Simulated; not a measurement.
# CH₆AlFSi: one molecule under many settings

How do the results and run time of CH₆AlFSi respond when the settings are drawn wide?

Method: the settings change from run to run; program: unnamed code, Gaussian basis.

**1. The geometry**

The geometry comes from an earlier relaxation with PBE0-D4 in a triple-zeta def2 set; it is a stationary point, not always the lowest conformer.

SMILES `F[CH2][AlH][SiH3]`, 10 atoms, charge 0, spin multiplicity 1.

Atoms are counted from 1 here; the program's logs count them from 0.

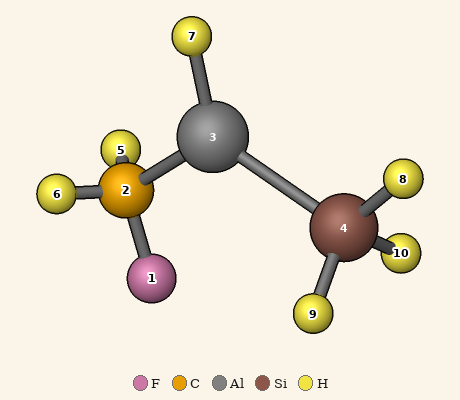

The structure; fluorine pink, carbon amber, aluminium grey, silicon brown, hydrogen yellow; atoms are numbered from 1 in the order of the file.

**2. B2PLYP/def2-TZVP**

Set apart from the defaults: atoms shaken by 0.15 Å, density fitting with cc-pVTZ-jkfit.

Input file in.yaml:

```yaml
crystal:
  periodic: [false, false, false]
  atoms:
    - {symbol: F, position_ang: [-1.720511, 0.959976, 0.288944]}
    - {symbol: C, position_ang: [-0.865889, 1.682133, -0.219490]}
    - {symbol: Al, position_ang: [0.610401, 0.571164, -0.477661]}
    - {symbol: Si, position_ang: [0.258964, -1.806324, -0.225568]}
    - {symbol: H, position_ang: [-1.144587, 2.334373, -0.843441]}
    - {symbol: H, position_ang: [-0.844660, 2.130223, 0.829791]}
    - {symbol: H, position_ang: [2.364240, 1.178564, -0.497439]}
    - {symbol: H, position_ang: [1.778784, -2.700431, -0.528018]}
    - {symbol: H, position_ang: [0.021138, -2.347214, 1.171526]}
    - {symbol: H, position_ang: [-0.495561, -2.287084, -1.185988]}
basis:
  gaussian: {orbitals: def2-TZVP, fitting: {mean_field: cc-pVTZ-jkfit}}
hamiltonian: {xc: {name: B2PLYP}}
output: {forces: true}
```

Started as:

```console
dft run in.yaml --threads 2 --pin off --events-out ev --progress --plain --max-ram 4352MiB
```

Output:

```text
Functional definition: B2PLYP
  name "B2PLYP"
  cite "Grimme, J. Chem. Phys. 124, 034108 (2006) doi:10.1063/1.2148954"
  cite "Becke, Phys. Rev. A 38, 3098 (1988) doi:10.1103/PhysRevA.38.3098"
  cite "Lee, Yang & Parr, Phys. Rev. B 37, 785 (1988) doi:10.1103/PhysRevB.37.785"
  parameter a = 0.53
  parameter c = 0.27
  exchange = (1 - a)*b88_x + a*exact_x
  correlation = (1 - c)*lyp_c + c*(mp2_os + mp2_ss)
580 factors; integrals over basis functions are off by at most 8.1e-1 eV
mean field evaluation 1: about -18306.0680 eV, gradient 3.5e1 eV
mean field evaluation 2: about -18306.0687 eV, gradient 3.5e1 eV
mean field evaluation 4: about -18308.7008 eV, gradient 3.2e0 eV
mean field evaluation 8: about -18308.7199 eV, gradient 5.2e-2 eV
mean field evaluation 16: about -18308.7199 eV, gradient 2.3e-6 eV
mean field -18308.71994411 eV, -672.8330478498 hartree, gradient 2.3e-6 eV, S^2 0.000000; 0 other end points of the search recorded, 0 dependent functions left out
12 core orbitals not correlated: weight in the atoms' cores, before any rotation towards them, 1.000 or more for the frozen orbitals, at most 0.000 for the correlated occupied ones
reference -18308.72013524 eV, -672.8330548738 hartree; 12, 12 occupied and 148, 148 virtual orbitals, 580 factors
second order -19.91203807 eV of doubles, -0.00000000 eV of singles
the calculation of the forces begins
Total energy: -18314.09638552 eV, -673.0306284274 hartree
Atom 0 at    -1.720511     0.959976     0.288944 Å, force   -10.336441    -8.974097     1.887339 eV/Å
Atom 1 at    -0.865889     1.682133    -0.219490 Å, force     7.743212     2.322766     4.595841 eV/Å
Atom 2 at     0.610401     0.571164    -0.477661 Å, force     4.328903    -0.039795     0.010793 eV/Å
Atom 3 at     0.258964    -1.806324    -0.225568 Å, force     5.377311    -0.580883     3.037119 eV/Å
Atom 4 at    -1.144587     2.334373    -0.843441 Å, force    -2.682913     5.126714    -5.004530 eV/Å
Atom 5 at    -0.844660     2.130223     0.829791 Å, force     3.155962     2.586286    -1.229311 eV/Å
Atom 6 at     2.364240     1.178564    -0.497439 Å, force    -2.066817    -0.615218    -0.099632 eV/Å
Atom 7 at     1.778784    -2.700431    -0.528018 Å, force    -2.206497     1.582116     0.348545 eV/Å
Atom 8 at     0.021138    -2.347214     1.171526 Å, force    -0.366101     0.355792    -0.582459 eV/Å
Atom 9 at    -0.495561    -2.287084    -1.185988 Å, force    -2.946619    -1.763682    -2.963705 eV/Å
Dipole moment:    -0.331317     0.322874    -0.144052 e Å
```

Run time: 9 s. Hardware: 2 threads of Arm Neoverse V1, shared host.

Largest force 13.818 eV/Å, dipole 2.33 D.

**3. r2SCAN/pcseg-2**

Set apart from the defaults: atoms shaken by 0.08 Å, D3(BJ) with three-body dispersion.

Input file in.yaml:

```yaml
crystal:
  periodic: [false, false, false]
  atoms:
    - {symbol: F, position_ang: [-1.872888, 0.939448, 0.291192]}
    - {symbol: C, position_ang: [-0.859138, 1.785458, 0.014311]}
    - {symbol: Al, position_ang: [0.792197, 0.504558, 0.030990]}
    - {symbol: Si, position_ang: [0.423438, -1.763330, -0.201264]}
    - {symbol: H, position_ang: [-0.919450, 2.367468, -0.739908]}
    - {symbol: H, position_ang: [-0.727067, 2.379440, 1.065371]}
    - {symbol: H, position_ang: [2.101940, 1.143655, -0.206210]}
    - {symbol: H, position_ang: [1.589141, -2.652727, -0.237633]}
    - {symbol: H, position_ang: [-0.107982, -2.515843, 1.171396]}
    - {symbol: H, position_ang: [-0.402797, -2.326349, -1.253027]}
basis:
  gaussian: {orbitals: pcseg-2}
hamiltonian: {xc: {name: r2SCAN}, dispersion: d3bjatm}
output: {forces: true}
```

The command is unchanged.

Output:

```text
Functional definition: r2SCAN
  name "r2SCAN"
  cite "Furness, Kaplan, Ning, Perdew & Sun, J. Phys. Chem. Lett. 11, 8208 (2020) doi:10.1021/acs.jpclett.0c02405"
  cite "Furness, Kaplan, Ning, Perdew & Sun, J. Phys. Chem. Lett. 11, 9248 (2020) doi:10.1021/acs.jpclett.0c03077"
  parent r2scan
  parameter k0 = 0.174
  parameter k1 = 0.065
  parameter a1 = 4.9479
  exchange = r2scan_x(k0 = k0, k1 = k1, a1 = a1)
  correlation = r2scan_c
1145 factors; their error is unknown
mean field evaluation 1: about -18316.7258 eV, gradient 4.9e1 eV
mean field evaluation 2: about -18309.5335 eV, gradient 6.7e1 eV
mean field evaluation 4: about -18322.6123 eV, gradient 2.8e0 eV
mean field evaluation 8: about -18322.5830 eV, gradient 3.3e-1 eV
mean field evaluation 16: about -18322.5831 eV, gradient 2.6e-5 eV
mean field -18322.58314788 eV, -673.3425111916 hartree, gradient 2.6e-5 eV, S^2 0.000000; 0 other end points of the search recorded, 0 dependent functions left out
the calculation of the forces begins
reference -18322.58316773 eV, -673.3425119211 hartree; 24, 24 occupied and 188, 188 virtual orbitals, 1145 factors
Total energy: -18322.63327122 eV, -673.3443531904 hartree
Atom 0 at    -1.872888     0.939448     0.291192 Å, force    -2.457881    -1.017271    -0.461007 eV/Å
Atom 1 at    -0.859138     1.785458     0.014311 Å, force     4.237903    -3.444655     8.567473 eV/Å
Atom 2 at     0.792197     0.504558     0.030990 Å, force    -2.016049     1.584774    -0.492469 eV/Å
Atom 3 at     0.423438    -1.763330    -0.201264 Å, force    -0.549137    -2.787956     2.390675 eV/Å
Atom 4 at    -0.919450     2.367468    -0.739908 Å, force    -1.237333     4.121637    -5.224902 eV/Å
Atom 5 at    -0.727067     2.379440     1.065371 Å, force    -0.091289    -0.540969    -2.512661 eV/Å
Atom 6 at     2.101940     1.143655    -0.206210 Å, force     1.767899     0.681797     0.007483 eV/Å
Atom 7 at     1.589141    -2.652727    -0.237633 Å, force     0.756912     0.118984    -0.315793 eV/Å
Atom 8 at    -0.107982    -2.515843     1.171396 Å, force     0.191882     1.178656    -1.396490 eV/Å
Atom 9 at    -0.402797    -2.326349    -1.253027 Å, force    -0.602905     0.105004    -0.562309 eV/Å
Dipole moment:     0.230036     0.324316    -0.017672 e Å
```

Run time: 6 s. Hardware: 2 threads of Arm Neoverse V1, shared host.

Largest force 10.160 eV/Å, dipole 1.91 D.

**4. wB97/x2c-TZVPPall**

This run has atoms shaken by 0.08 Å.

Input file in.yaml:

```yaml
crystal:
  periodic: [false, false, false]
  atoms:
    - {symbol: F, position_ang: [-1.994417, 0.957852, 0.290447]}
    - {symbol: C, position_ang: [-0.891474, 1.716210, 0.184535]}
    - {symbol: Al, position_ang: [0.703453, 0.644936, -0.297295]}
    - {symbol: Si, position_ang: [0.603833, -1.798472, -0.106368]}
    - {symbol: H, position_ang: [-0.798801, 2.278363, -0.579293]}
    - {symbol: H, position_ang: [-0.754470, 2.338063, 1.077765]}
    - {symbol: H, position_ang: [2.101494, 1.307646, -0.270855]}
    - {symbol: H, position_ang: [1.780076, -2.648082, -0.372866]}
    - {symbol: H, position_ang: [0.013154, -2.471338, 1.183540]}
    - {symbol: H, position_ang: [-0.466490, -2.283030, -1.215052]}
basis:
  gaussian: {orbitals: x2c-TZVPPall}
hamiltonian: {xc: {name: wB97}}
```

Same command.

Output:

```text
Functional definition: wB97
  name "wB97"
  cite "Chai & Head-Gordon, J. Chem. Phys. 128, 084106 (2008) doi:10.1063/1.2834918"
  cite "Becke, J. Chem. Phys. 107, 8554 (1997) doi:10.1063/1.475007"
  parameter omega = 0.4/bohr
  parameter cx1 = 1.13116
  parameter cx2 = -2.74915
  parameter cx3 = 12.0900
  parameter cx4 = -5.71642
  parameter css1 = -2.55352
  parameter css2 = 11.8926
  parameter css3 = -26.9452
  parameter css4 = 17.0927
  parameter cos1 = 3.99051
  parameter cos2 = -17.0066
  parameter cos3 = 1.07292
  parameter cos4 = 8.88211
  # The coefficients of nought are those of the uniform gas.
  exchange = spin_sum(e_x_unif_sr(omega)*poly(b97_u_x, 1, cx1, cx2, cx3, cx4)) + exact_x_lr(omega)
  correlation = spin_sum(e_c_pw_same_spin*poly(b97_u_same, 1, css1, css2, css3, css4))
      + integral(e_c_pw_opposite_spin*poly(b97_u_opposite, 1, cos1, cos2, cos3, cos4))
1259 factors; their error is unknown
434 factors; integrals over basis functions are off by at most 2.9e-5 eV
mean field evaluation 1: about -18354.4732 eV, gradient 3.0e1 eV
mean field evaluation 2: about -18355.8232 eV, gradient 2.2e1 eV
mean field evaluation 4: about -18356.5803 eV, gradient 1.9e0 eV
mean field evaluation 8: about -18356.5630 eV, gradient 3.7e-2 eV
mean field evaluation 16: about -18356.5630 eV, gradient 4.0e-5 eV
mean field -18356.56295657 eV, -674.5912461286 hartree, gradient 4.0e-5 eV, S^2 0.000000; 0 other end points of the search recorded, 0 dependent functions left out
reference -18356.56294366 eV, -674.5912456541 hartree; 24, 24 occupied and 206, 206 virtual orbitals, 1259 factors
Total energy: -18356.56294366 eV, -674.5912456541 hartree
Relativity: scalar
```

It took 8.5 s on 2 threads of Arm Neoverse V1, shared host.

**5. wB97/def2-SVPD**

This run has coordinates scaled by 1.25, finite nuclei, high accuracy, the search for lower states set to light.

Input file in.yaml:

```yaml
crystal:
  periodic: [false, false, false]
  atoms:
    - {symbol: F, position_ang: [-2.464123, 1.199316, 0.392356]}
    - {symbol: C, position_ang: [-0.996081, 2.130733, 0.192556]}
    - {symbol: Al, position_ang: [0.972595, 0.658374, -0.129503]}
    - {symbol: Si, position_ang: [0.559087, -2.380623, -0.128752]}
    - {symbol: H, position_ang: [-1.183052, 2.979990, -0.869872]}
    - {symbol: H, position_ang: [-0.860977, 2.936878, 1.295653]}
    - {symbol: H, position_ang: [2.732133, 1.554810, -0.372738]}
    - {symbol: H, position_ang: [2.143239, -3.324694, -0.389231]}
    - {symbol: H, position_ang: [-0.173053, -2.939393, 1.491443]}
    - {symbol: H, position_ang: [-0.625768, -2.879268, -1.478038]}
basis:
  gaussian: {orbitals: def2-SVPD, nuclear_model: gaussian}
hamiltonian: {xc: {name: wB97}}
accuracy: high
scf: {lower_state_search: light}
```

The command is unchanged.

Output:

```text
Functional definition: wB97
  name "wB97"
  cite "Chai & Head-Gordon, J. Chem. Phys. 128, 084106 (2008) doi:10.1063/1.2834918"
  cite "Becke, J. Chem. Phys. 107, 8554 (1997) doi:10.1063/1.475007"
  parameter omega = 0.4/bohr
  parameter cx1 = 1.13116
  parameter cx2 = -2.74915
  parameter cx3 = 12.0900
  parameter cx4 = -5.71642
  parameter css1 = -2.55352
  parameter css2 = 11.8926
  parameter css3 = -26.9452
  parameter css4 = 17.0927
  parameter cos1 = 3.99051
  parameter cos2 = -17.0066
  parameter cos3 = 1.07292
  parameter cos4 = 8.88211
  # The coefficients of nought are those of the uniform gas.
  exchange = spin_sum(e_x_unif_sr(omega)*poly(b97_u_x, 1, cx1, cx2, cx3, cx4)) + exact_x_lr(omega)
  correlation = spin_sum(e_c_pw_same_spin*poly(b97_u_same, 1, css1, css2, css3, css4))
      + integral(e_c_pw_opposite_spin*poly(b97_u_opposite, 1, cos1, cos2, cos3, cos4))
2853 factors; integrals over basis functions are off by at most 3.7e-9 eV
1019 factors; integrals over basis functions are off by at most 1.8e-9 eV
mean field evaluation 1: about -18306.1499 eV, gradient 3.4e1 eV
mean field evaluation 2: about -18305.0193 eV, gradient 5.2e1 eV
mean field evaluation 4: about -18309.1862 eV, gradient 2.2e0 eV
mean field evaluation 8: about -18309.2082 eV, gradient 1.5e-1 eV
mean field evaluation 16: about -18309.2085 eV, gradient 1.0e-4 eV
mean field -18309.20849708 eV, -672.8510018404 hartree, gradient 5.3e-8 eV, S^2 0.000000; 0 other end points of the search recorded, 0 dependent functions left out
reference -18309.20849539 eV, -672.8510017784 hartree; 24, 24 occupied and 115, 115 virtual orbitals, 2853 factors
Total energy: -18309.20849539 eV, -672.8510017784 hartree
```

Run time: 29 s. Hardware: 2 threads of Arm Neoverse V1, shared host; peak memory 0.88 GiB.

**6. PBEsol/6-31++G****

This run has charge -1, multiplicity 2, a point charge of 0.50 e beside it, D3(BJ) dispersion.

Input file in.yaml:

```yaml
crystal:
  periodic: [false, false, false]
  atoms:
    - {symbol: F, position_ang: [-1.971299, 0.959453, 0.313885]}
    - {symbol: C, position_ang: [-0.796865, 1.704586, 0.154044]}
    - {symbol: Al, position_ang: [0.778076, 0.526699, -0.103603]}
    - {symbol: Si, position_ang: [0.447270, -1.904498, -0.103001]}
    - {symbol: H, position_ang: [-0.946441, 2.383992, -0.695898]}
    - {symbol: H, position_ang: [-0.688782, 2.349502, 1.036522]}
    - {symbol: H, position_ang: [2.185707, 1.243848, -0.298190]}
    - {symbol: H, position_ang: [1.714591, -2.659755, -0.311385]}
    - {symbol: H, position_ang: [-0.138442, -2.351515, 1.193154]}
    - {symbol: H, position_ang: [-0.500615, -2.303414, -1.182430]}
basis:
  gaussian: {orbitals: "6-31++G**", point_charges: [{charge: 0.50, position_ang: [5.662, -0.042, -0.199]}]}
total_charge: -1
magnetization: {spin_polarized: true, initial_magnetization: 1}
hamiltonian: {xc: {name: PBEsol}, dispersion: d3bj}
```

The command is unchanged.

Output:

```text
Functional definition: PBEsol
  name "PBEsol"
  cite "Perdew et al., Phys. Rev. Lett. 100, 136406 (2008) doi:10.1103/PhysRevLett.100.136406"
  cite "Perdew, Burke & Ernzerhof, Phys. Rev. Lett. 77, 3865 (1996) doi:10.1103/PhysRevLett.77.3865"
  parent pbesol
  exchange = pbesol_x
  correlation = pbesol_c
1182 factors; their error is unknown
mean field evaluation 1: about -18266.7993 eV, gradient 3.8e1 eV
mean field evaluation 2: about -18258.2444 eV, gradient 6.2e1 eV
mean field evaluation 4: about -18273.4482 eV, gradient 2.6e0 eV
mean field evaluation 8: about -18273.5072 eV, gradient 5.4e-2 eV
mean field evaluation 16: about -18273.4338 eV, gradient 5.2e-4 eV
mean field evaluation 32: about -18273.1159 eV, gradient 2.4e0 eV
mean field -18273.43379795 eV, -671.5363058963 hartree, gradient 1.3e-5 eV, S^2 0.753571; 5 other end points of the search recorded, 0 dependent functions left out
reference -18273.43387167 eV, -671.5363086055 hartree; 25, 24 occupied and 95, 96 virtual orbitals, 1182 factors
Total energy: -18273.51019278 eV, -671.5391133546 hartree
```

Wall time 8 s (2 threads of Arm Neoverse V1, shared host).

⟨S²⟩ 0.754.

**7. revPBE0/ANO-RCC-VTZP**

This run has high accuracy.

Edit in.yaml of step 6 so:

```diff
@@ -14,5 +14,5 @@
 basis:
-  gaussian: {orbitals: "6-31++G**", point_charges: [{charge: 0.50, position_ang: [5.662, -0.042, -0.199]}]}
-total_charge: -1
-magnetization: {spin_polarized: true, initial_magnetization: 1}
-hamiltonian: {xc: {name: PBEsol}, dispersion: d3bj}
+  gaussian: {orbitals: ANO-RCC-VTZP}
+hamiltonian: {xc: {name: revPBE0}}
+accuracy: high
+output: {forces: true}
```

The command is unchanged.

Output:

```text
Functional definition: revPBE0
  name "revPBE0"
  cite "Zhang & Yang, Phys. Rev. Lett. 80, 890 (1998) doi:10.1103/PhysRevLett.80.890"
  cite "Adamo & Barone, J. Chem. Phys. 110, 6158 (1999) doi:10.1063/1.478522"
  cite "Perdew, Burke & Ernzerhof, Phys. Rev. Lett. 77, 3865 (1996) doi:10.1103/PhysRevLett.77.3865"
  parameter a = 0.25
  parameter kappa = 1.245
  parameter beta = 0.06672455060314922
  exchange = (1 - a)*pbe_x(kappa = kappa, mu = beta*pi^2/3) + a*exact_x
  correlation = pbe_c(beta = beta)
4047 factors; integrals over basis functions are off by at most 3.7e-9 eV
mean field evaluation 1: about -18351.3043 eV, gradient 3.7e1 eV
mean field evaluation 2: about -18350.9877 eV, gradient 3.9e1 eV
mean field evaluation 4: about -18354.4178 eV, gradient 1.8e0 eV
mean field evaluation 8: about -18354.5501 eV, gradient 1.8e-1 eV
mean field evaluation 16: about -18354.5502 eV, gradient 1.3e-5 eV
mean field -18354.55016061 eV, -674.5172772416 hartree, gradient 1.4e-8 eV, S^2 0.000000; 0 other end points of the search recorded, 0 dependent functions left out
the calculation of the forces begins
reference -18354.55016731 eV, -674.5172774879 hartree; 24, 24 occupied and 188, 188 virtual orbitals, 4047 factors
Total energy: -18354.55016731 eV, -674.5172774879 hartree
Relativity: scalar
Atom 0 at    -1.971299     0.959453     0.313885 Å, force    -0.185123    -0.060483     0.026347 eV/Å
Atom 1 at    -0.796865     1.704586     0.154044 Å, force     0.100304     0.151161    -0.011880 eV/Å
Atom 2 at     0.778076     0.526699    -0.103603 Å, force     0.094642    -0.009303    -0.014280 eV/Å
Atom 3 at     0.447270    -1.904498    -0.103001 Å, force     0.014524    -0.042867    -0.003078 eV/Å
Atom 4 at    -0.946441     2.383992    -0.695898 Å, force    -0.014800     0.002162     0.015154 eV/Å
Atom 5 at    -0.688782     2.349502     1.036522 Å, force    -0.018576     0.002673    -0.010090 eV/Å
Atom 6 at     2.185707     1.243848    -0.298190 Å, force     0.014434     0.008010    -0.002004 eV/Å
Atom 7 at     1.714591    -2.659755    -0.311385 Å, force     0.021892    -0.020900    -0.003720 eV/Å
Atom 8 at    -0.138442    -2.351515     1.193154 Å, force    -0.010446    -0.015647     0.022967 eV/Å
Atom 9 at    -0.500615    -2.303414    -1.182430 Å, force    -0.016852    -0.014805    -0.019415 eV/Å
Dipole moment:     0.258288     0.227502    -0.034031 e Å
```

It took 5.4 min on 2 threads of Arm Neoverse V1, shared host; peak memory 1.6 GiB.

Largest force 0.197 eV/Å, dipole 1.66 D.

**8. PBE0/STO-3G**

Options: multiplicity 3, restricted open-shell orbitals, atoms shaken by 0.15 Å, a grid of angular degree 11, finite nuclei, high accuracy, the search for lower states set to full.

Input file in.yaml:

```yaml
crystal:
  periodic: [false, false, false]
  atoms:
    - {symbol: F, position_ang: [-2.107969, 0.753322, 0.275880]}
    - {symbol: C, position_ang: [-0.840174, 1.806042, -0.103596]}
    - {symbol: Al, position_ang: [0.681682, 0.603531, 0.004270]}
    - {symbol: Si, position_ang: [0.585825, -1.726329, -0.037167]}
    - {symbol: H, position_ang: [-1.195593, 2.270462, -0.567013]}
    - {symbol: H, position_ang: [-0.748801, 2.340595, 1.068609]}
    - {symbol: H, position_ang: [2.235784, 1.209441, -0.307586]}
    - {symbol: H, position_ang: [1.566248, -2.497417, -0.444747]}
    - {symbol: H, position_ang: [-0.034851, -2.717509, 1.581326]}
    - {symbol: H, position_ang: [-0.378693, -2.292771, -1.168400]}
basis:
  gaussian: {orbitals: STO-3G, final_grid: {core_spheres: 5, valence_spheres: 4, degree: 11}, nuclear_model: gaussian}
magnetization: {spin_polarized: false, initial_magnetization: 2}
hamiltonian: {xc: {name: PBE0}}
accuracy: high
scf: {lower_state_search: full}
```

The command is unchanged.

Output:

```text
Functional definition: PBE0
  name "PBE0"
  cite "Adamo & Barone, J. Chem. Phys. 110, 6158 (1999) doi:10.1063/1.478522"
  cite "Perdew, Burke & Ernzerhof, Phys. Rev. Lett. 77, 3865 (1996) doi:10.1103/PhysRevLett.77.3865"
  parent pbe
  parameter a = 0.25
  parameter kappa = 0.804
  parameter beta = 0.06672455060314922
  exchange = (1 - a)*pbe_x(kappa = kappa, mu = beta*pi^2/3) + a*exact_x
  correlation = pbe_c(beta = beta)
666 factors; integrals over basis functions are off by at most 4.8e-8 eV
mean field evaluation 1: about -18065.9620 eV, gradient 3.5e1 eV
mean field evaluation 2: about -18065.9496 eV, gradient 3.5e1 eV
mean field evaluation 4: about -18069.0192 eV, gradient 3.7e1 eV
mean field evaluation 8: about -18070.0533 eV, gradient 3.2e1 eV
mean field evaluation 16: about -18078.0615 eV, gradient 1.7e-3 eV
mean field evaluation 32: about -18010.0656 eV, gradient 8.7e1 eV
mean field evaluation 64: about -18060.1847 eV, gradient 2.9e1 eV
mean field evaluation 96: about -17940.8080 eV, gradient 1.1e2 eV
mean field evaluation 128: about -17934.9005 eV, gradient 1.2e2 eV
mean field evaluation 160: about -18076.0146 eV, gradient 6.1e0 eV
mean field evaluation 192: about -18077.2313 eV, gradient 5.8e0 eV
mean field evaluation 224: about -18078.0535 eV, gradient 7.5e-1 eV
mean field -18078.06151116 eV, -664.3565067851 hartree, gradient 6.1e-8 eV, S^2 2.000000; 8 other end points of the search recorded, 0 dependent functions left out
reference -18078.06151166 eV, -664.3565068032 hartree; 25, 23 occupied and 9, 11 virtual orbitals, 666 factors
Total energy: -18078.06151166 eV, -664.3565068032 hartree
```

Run time: 6.5 s. Hardware: 2 threads of Arm Neoverse V1, shared host.

(Continued in part 2 of 2.)
